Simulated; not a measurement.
# How ZnCu2SnSe4 absorbs and reflects light, part 2 of 2

Aim: the dielectric function of ZnCu2SnSe4, and the optical constants that follow from it.

DFT, PBE, plane-wave PAW, default files, scalar-relativistic, independent-particle optical response without local fields.

So far. Step 2 (Ground state and bands): There are states at the Fermi level within the smearing, so the occupations stay smeared and the carriers get a Drude term. The cell is left with a pressure of 0.1 GPa and forces up to 0.11 eV/Å, as it stands unrelaxed at this level.

## 3. Spectrum

With the density converged, the vertical transitions are summed over the zone.

This step: DFT, PBE, plane-wave PAW, default files, scalar-relativistic, independent-particle optical response without local fields.

File input.yaml:

```yaml
crystal:
  lattice:
    - [-2.885637, 2.885637, 5.739831]
    - [2.885637, -2.885637, 5.739831]
    - [2.885637, 2.885637, -5.739831]
  atoms:
    - { symbol: Sn, position: [0.5, 0.5, 0.0] }
    - { symbol: Se, position: [0.363466, 0.889713, 0.99322] }
    - { symbol: Se, position: [0.896493, 0.370246, 0.00678] }
    - { symbol: Se, position: [0.110287, 0.103507, 0.473753] }
    - { symbol: Se, position: [0.629754, 0.636534, 0.526247] }
    - { symbol: Zn, position: [0.75, 0.25, 0.5] }
    - { symbol: Cu, position: [0.0, 0.0, 0.0] }
    - { symbol: Cu, position: [0.25, 0.75, 0.5] }
kpoints:
  mp_grid: { grid: [6, 6, 6] }
scf:
  occupations: { method: fermi_dirac, width: 0.05 }
hamiltonian:
  xc: pbe
  pseudopotentials: { kind: paw }
output:
  optics:
    e_range: [0, 14]
    de: 0.05
    sigma: 0.15
    drude_damping: 0.03
    nscf_kmesh: { grid: [6, 6, 6] }
    bands: { spectra_wanted_up_to: 14 }
```

The run is started by

```
> dft run input.yaml --threads 4 --pin off --max-ram 8192MiB --backend cpu --events-out ev --progress --plain --runs-dir out
```

Numbers of over 12 decimals in the logs are rounded to 6 here.

The log of the run:

```text
[...]
Crystal: 8 atoms, lattice volume = 191.180 Å³
Basis set: ecut = 420 eV, 3739 PW (Γ)
Bands: 77, of which v1, the nominal top of the filled ones, is band 64 counted from 1 (63 counted from 0)
Symmetry: 4 space group operations
[...]
k-points: 36 of 216 (time reversal used)
[...]
SCF iter   1: F=—  HF=-44473.043153 eV  |F-HF|=—  |Δ(HF+E_count)|=         —  Δρ=1.32e-3  dr2=2.94e-3  ethr=1.77e-3  ⟨swp⟩=6.0  Hψ=10090  notcnv=0  defer=20
[...]
SCF iter  14: F=-44473.043465 eV  HF=-44473.043465 eV  |F-HF|=7.28e-12  |Δ(HF+E_count)|=  1.46e-11  Δρ=6.34e-8  dr2=4.91e-12  ethr=1.00e-12  ⟨swp⟩=7.4  Hψ=10907  notcnv=0
SCF 1 converged in 14 iterations: F = -44473.043465 eV  dr2 = 4.91e-12
[...]
NSCF: frozen V_eff on 36 k-points
output.optics: what the bands over the 130 summed would add to eps1, eps2 and the energy-loss function is held between a lower and an upper bound (8 Lanczos steps). eps1, eps2 and their loss function (loss_summed_bands) are given on every row as the summed bands alone make them. Along an axis, on a row where the two bounds hold the loss function to about 1 % of the greater of itself and 0.5 % of |1/eps|, its cell (loss_completed) is given, with the completed eps1 and eps2 that it is formed of (a cell that is left empty reads nan in the table and null in the record). The two bounds hold it so along every axis on all 280 rows up to 14.000 eV. [rest of the remark cut]
SCF converged after 14 iterations
Free energy (F): -44473.043465 eV
[...]
Internal energy: -44473.040966 eV  (E = F + TS)
E sigma→0 (E₀):  -44473.042216 eV
Entropy (-TS):   -0.002498 eV (-0.312 meV/atom)
Fermi energy:    8.230203 eV
[...]
--- Band table (eV; the first three rows and the last of 36) ---
  k-point 0: bands = [... 60 lower, 6.7025, 7.8817, 8.1399, 8.1399, 8.1890, 9.9252, 10.4323, 11.5606, ... 9 higher]
  k-point 1: bands = [... 60 lower, 6.8765, 7.0785, 7.8508, 8.0751, 8.8878, 10.4351, 10.9115, 11.3845, ... 9 higher]
  k-point 2: bands = [... 60 lower, 6.8899, 7.1118, 7.5072, 7.9007, 8.9448, 10.6365, 10.8352, 11.4310, ... 9 higher]
  k-point 35: bands = [... 60 lower, 7.0786, 7.0786, 7.3089, 7.3089, 9.0458, 9.9920, 9.9920, 10.2036, ... 9 higher]
```

Wall time 7.8 min (4 threads of Intel Xeon 6975P-C (Granite Rapids), shared host); peak memory 3.1 GiB.

This step gave:

| Item | Value |
| --- | --- |
| main peak of the optical conductivity above 1 eV, first axis | 5.866 eV |
| Drude plasma energy, first axis | 0.3840 eV |
| bands summed | 130 |
| spectra valid up to | 23.08 eV |
| program's estimate of the k-sum error in Im epsilon | 0.04 % |
| electrons in the f-sum | 42.86 |

The Im ε has structure finer than the step of the table below, so its rows give means over 1 eV, whole bins alone (the curve runs from 0.3 to 14 eV). Peaks (eV: height): E ∥ x or y 1.1: 15.8, 4.0: 10.4, 5.8: 9.92; E ∥ z 1.1: 13.2, 3.5: 10.7, 5.7: 11.7.

Table of Im ε by photon energy; means over each step:

| photon energy (eV) | E ∥ x or y | E ∥ z |
| --- | --- | --- |
| 1 | 10.1 | 9.21 |
| 2 | 4.87 | 5.23 |
| 3 | 6.63 | 6.54 |
| 4 | 8.81 | 7.88 |
| 5 | 7.61 | 7.43 |
| 6 | 9.08 | 9.52 |
| 7 | 6.05 | 5.73 |
| 8 | 4.47 | 4.75 |
| 9 | 3.07 | 3.27 |
| 10 | 2.20 | 2.21 |
| 11 | 1.42 | 1.46 |
| 12 | 1.04 | 0.996 |
| 13 | 0.814 | 0.858 |

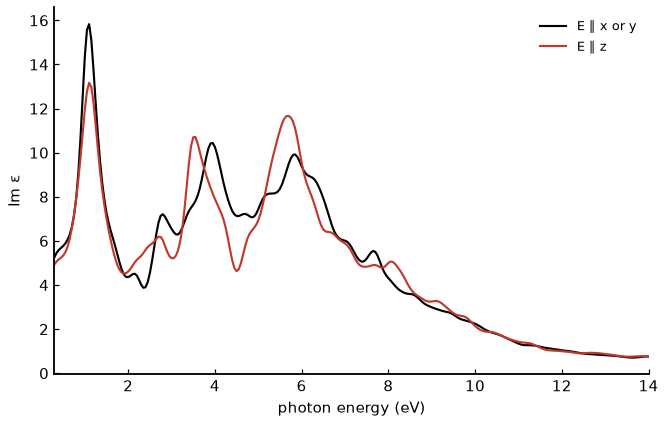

Im ε, plotted against photon energy.

Table of Re ε by photon energy:

| photon energy (eV) | E ∥ x or y | E ∥ z |
| --- | --- | --- |
| 1 | 15.5 | 14.1 |
| 2 | 6.82 | 7.62 |
| 3 | 7.21 | 7.61 |
| 4 | 4.39 | 3.21 |
| 5 | 4.14 | 5.96 |
| 6 | 0.444 | -1.31 |
| 7 | -1.56 | -1.38 |
| 8 | -2.20 | -1.16 |
| 9 | -1.73 | -1.64 |
| 10 | -1.59 | -1.81 |
| 11 | -1.23 | -1.22 |
| 12 | -0.762 | -0.746 |
| 13 | -0.431 | -0.451 |
| 14 | -0.181 | -0.230 |

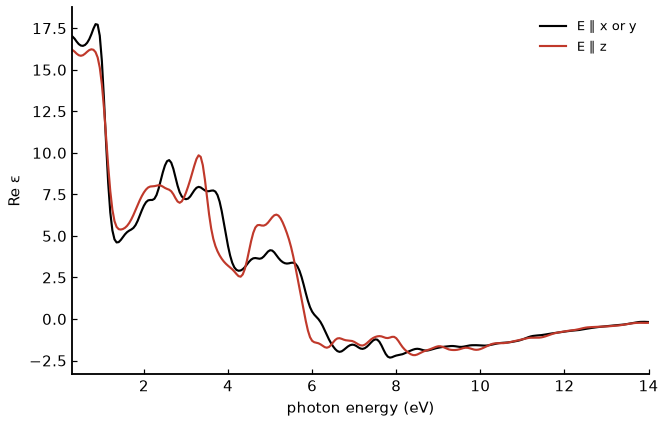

Re ε, plotted against photon energy.

Values under 1 per cm are given as 1. The absorption coefficient by photon energy:

| photon energy (eV) | E ∥ x or y (1/cm) | E ∥ z (1/cm) |
| --- | --- | --- |
| 1.00 | 1.7e5 | 1.5e5 |
| 2.00 | 1.6e5 | 1.6e5 |
| 3.00 | 3.4e5 | 2.7e5 |
| 4.00 | 7.5e5 | 6.6e5 |
| 5.00 | 7.5e5 | 6.4e5 |
| 6.00 | 1.3e6 | 1.4e6 |
| 7.00 | 1.4e6 | 1.4e6 |
| 8.00 | 1.5e6 | 1.4e6 |
| 9.00 | 1.5e6 | 1.5e6 |
| 10.00 | 1.5e6 | 1.5e6 |
| 11.00 | 1.4e6 | 1.4e6 |
| 12.00 | 1.2e6 | 1.2e6 |
| 13.00 | 1.1e6 | 1.1e6 |
| 14.00 | 9.8e5 | 1.0e6 |

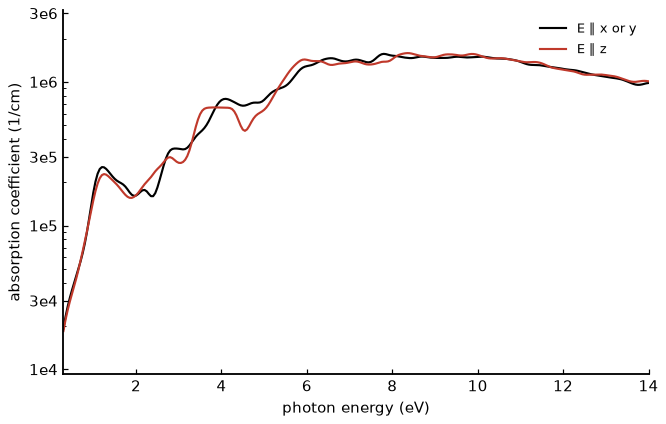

Absorption coefficient against photon energy.

Table of refractive index n and extinction k by photon energy:

| photon energy (eV) | n, E ∥ x or y | k, E ∥ x or y | n, E ∥ z | k, E ∥ z |
| --- | --- | --- | --- | --- |
| 2 | 2.73 | 0.798 | 2.87 | 0.802 |
| 4 | 2.79 | 1.84 | 2.42 | 1.63 |
| 6 | 2.22 | 2.12 | 2.04 | 2.34 |
| 8 | 1.15 | 1.88 | 1.41 | 1.77 |
| 10 | 0.762 | 1.47 | 0.705 | 1.52 |
| 12 | 0.512 | 1.01 | 0.500 | 0.998 |
| 14 | 0.546 | 0.692 | 0.525 | 0.711 |

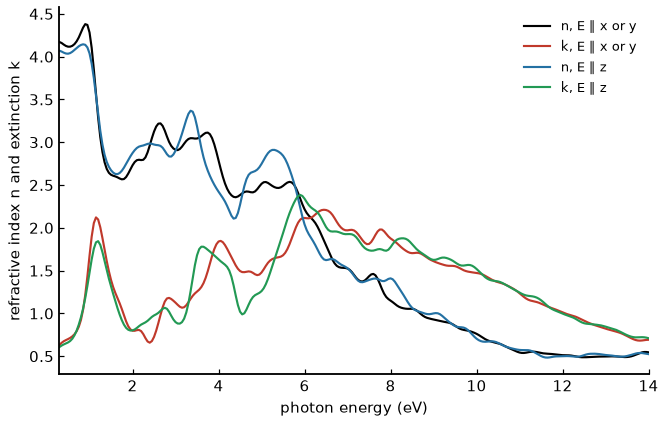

Refractive index n and extinction k, plotted against photon energy.

Loss function −Im 1/ε at q → 0 against energy loss; read off at these points:

| energy loss (eV) | E ∥ x or y | E ∥ z |
| --- | --- | --- |
| 1.0 | 0.0321 | 0.0349 |
| 2.0 | 0.0665 | 0.0581 |
| 3.0 | 0.0690 | 0.0613 |
| 4.0 | 0.0824 | 0.109 |
| 5.0 | 0.103 | 0.0830 |
| 6.0 | 0.106 | 0.103 |
| 7.0 | 0.156 | 0.161 |
| 8.0 | 0.184 | 0.190 |
| 9.0 | 0.251 | 0.245 |
| 10.0 | 0.297 | 0.272 |
| 11.0 | 0.404 | 0.406 |
| 12.0 | 0.626 | 0.643 |
| 13.0 | 0.958 | 0.906 |
| 13.8 | 1.29 | 1.18 |
| 14.0 | 1.25 | 1.22 |

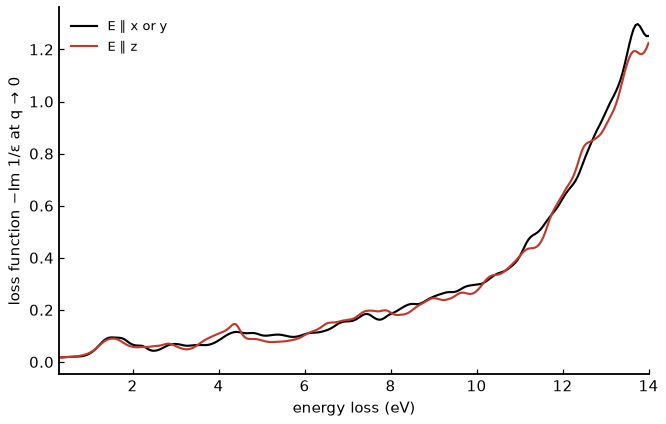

Loss function −Im 1/ε at q → 0 against energy loss.

Optical constants at common wavelengths, from n + ik = √ε:

| wavelength (nm) | n xy | k xy | R (%) xy | 1/α xy | n z | k z | R (%) z | 1/α z |
| --- | --- | --- | --- | --- | --- | --- | --- | --- |
| 1550 | 4.28 | 0.923 | 40.4 | 134 nm | 4.14 | 0.954 | 39.4 | 129 nm |
| 800 | 2.61 | 1.308 | 29.2 | 49 nm | 2.64 | 1.228 | 28.5 | 52 nm |
| 450 | 3.13 | 1.142 | 31.8 | 31 nm | 2.90 | 1.065 | 29.0 | 34 nm |
| 405 | 2.91 | 1.095 | 29.4 | 29 nm | 2.97 | 0.882 | 28.2 | 37 nm |
| 365 | 3.05 | 1.204 | 31.6 | 24 nm | 3.36 | 1.405 | 35.9 | 21 nm |
| 248 | 2.51 | 1.478 | 30.8 | 13 nm | 2.75 | 1.260 | 29.7 | 16 nm |
| 193 | 1.88 | 2.209 | 42.9 | 7.0 nm | 1.64 | 2.082 | 41.9 | 7.4 nm |

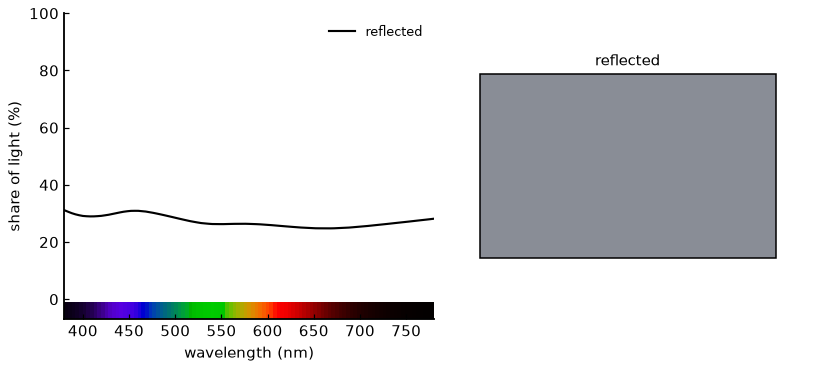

Light reflected across the visible range, with the colour that it makes of daylight (sRGB).

A polished face would reflect 27 % of daylight and look grey (CIE x = 0.300, y = 0.314 under D65).

## 4. Results

| Item | Value |
| --- | --- |
| gap on the path | 0 eV |
| main peak of the optical conductivity above 1 eV, first axis | 5.87 eV |
| Drude plasma energy, first axis | 0.384 eV |

What this shows: At this level (PBE, independent particles) ZnCu2SnSe4 is a semimetal or has a tiny gap, with few carriers whose number hangs on mesh and smearing, and a Drude plasma energy of 0.4 eV; it reflects 25 % at 550 nm for E ∥ x. A polished face would reflect 27 % of daylight and look grey (CIE x = 0.300, y = 0.314 under D65). In the base run ε includes the program's bounded estimate of what the bands above those summed add. The carriers' damping of 0.03 eV is typed, not computed; at 0.8 eV the carriers give 0 % of Im ε along the first axis; the rest comes from the sum over bands, which at low energy also holds close bands and the noise of the mesh. The run has no spin polarisation; magnetic order or correlation, untested here, could change the spectrum. Spin-orbit coupling is left out although heavy atoms are present. The gap is so small that the smearing puts carriers across it; at a true gap they would be absent, and excitons are missing too. The Fermi-Dirac width of 0.05 eV acts as an electron temperature of 580 K in the carriers' term. Besides steps told in other documents, this task had 1 step that ran out of time; those not told in a step above aren't shown.

[Logs are printed without paths, hosts, clocks, repeated set-up lines and the standing remarks that a program may print on its own settings, such as how far it seeks lower states.]

[Hosts, paths, dates, database ids (printed as entryN), source tags and the programs' standing remarks are cut or masked in the printed files.]
